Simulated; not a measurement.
Zn2Se2: single-point calculation

- system: Zn2Se2 ((ZnSe)2 ring)
- method: RKS PBE0-D4/def2-SVP

The geometry comes from this level: r2SCAN-D4/def2-SVP.

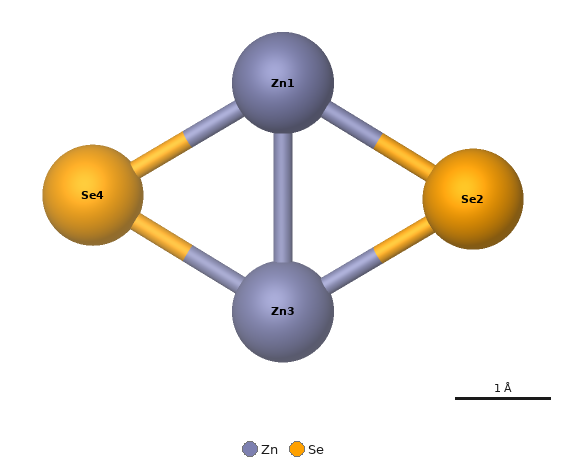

**Figure 1.** The structure as given in the input (ball-and-stick view, seen on its broad side; atoms are numbered from 1 in the order of the input). Sticks mark near contacts. Bond lengths as drawn: Se–Zn 2.35 Å and Zn–Zn 2.42 Å.

## The input
```yaml
crystal:
  periodic: [false, false, false]
  atoms:
    - {symbol: Zn, position_ang: [0.732025, 0.690965, 0.668787]}
    - {symbol: Se, position_ang: [0.281389, 1.223638, -1.572174]}
    - {symbol: Zn, position_ang: [-0.732145, -0.690876, -0.668742]}
    - {symbol: Se, position_ang: [-0.281269, -1.223717, 1.572129]}
basis:
  gaussian: {orbitals: def2-SVP, initial_orbitals: start.molden}
hamiltonian: {xc: pbe0, dispersion: d4}
output: {orbitals: {seedname: orbitals}}
```

Machine: 4 threads of Arm Neoverse V1, 95 GiB of memory available, shared host.

Launched with:
```bash
dft run in.yaml --threads 4 --pin off --events-out ev --progress --plain --max-ram 3916MiB
```

## Output
```
Functional definition: PBE0
  name "PBE0"
  cite "Adamo & Barone, J. Chem. Phys. 110, 6158 (1999) doi:10.1063/1.478522"
  cite "Perdew, Burke & Ernzerhof, Phys. Rev. Lett. 77, 3865 (1996) doi:10.1103/PhysRevLett.77.3865"
  parent pbe
  parameter a = 0.25
  parameter kappa = 0.804
  parameter beta = 0.06672455060314922
  exchange = (1 - a)*pbe_x(kappa = kappa, mu = beta*pi^2/3) + a*exact_x
  correlation = pbe_c(beta = beta)
1208 factors; integrals over basis functions are off by at most 7.6e-4 eV
mean field evaluation 1: about -227482.8930 eV, gradient 5.3e0 eV
mean field evaluation 2: about -227482.9488 eV, gradient 8.0e-2 eV
mean field evaluation 4: about -227483.0096 eV, gradient 3.2e-4 eV
mean field evaluation 8: about -227479.0665 eV, gradient 4.3e1 eV
mean field evaluation 16: about -227483.0096 eV, gradient 3.0e-2 eV
mean field -227483.00955760 eV, -8359.8464077197 hartree, gradient 7.9e-6 eV, S^2 0.000000; 1 other end points of the search recorded, 0 dependent functions left out
reference -227483.00959013 eV, -8359.8464089154 hartree; 64, 64 occupied and 62, 62 virtual orbitals, 1208 factors
Total energy: -227483.16109055 eV, -8359.8519764531 hartree
```

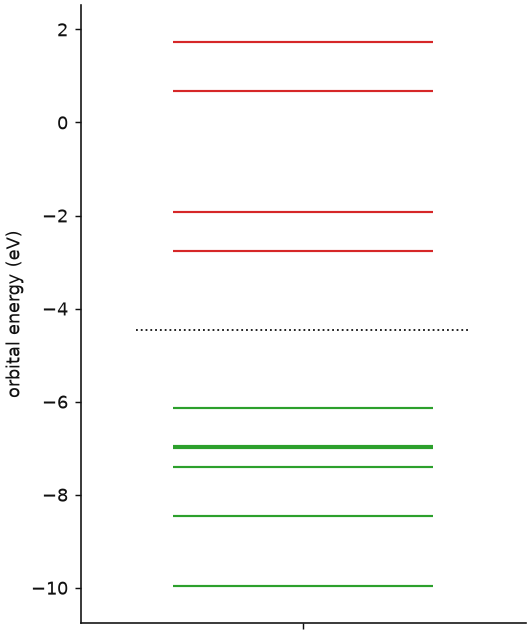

**Figure 2.** Orbital energies near the frontier; the dotted line parts filled from empty levels, and levels within 0.02 eV of each other stand side by side. Highest filled −6.14 eV, lowest empty −2.77 eV, 3.37 eV apart.

## Summary

- outcome: converged
- total energy: −227483.1611 eV
- mean-field energy: −227483.0096 eV
- dispersion energy: −0.1515 eV
- SCF solution under orbital rotations: stable
- HOMO: −6.14 eV
- LUMO: −2.77 eV
- wall time: 4 s (CPU time 15 s)
- peak memory: 0.34 GiB
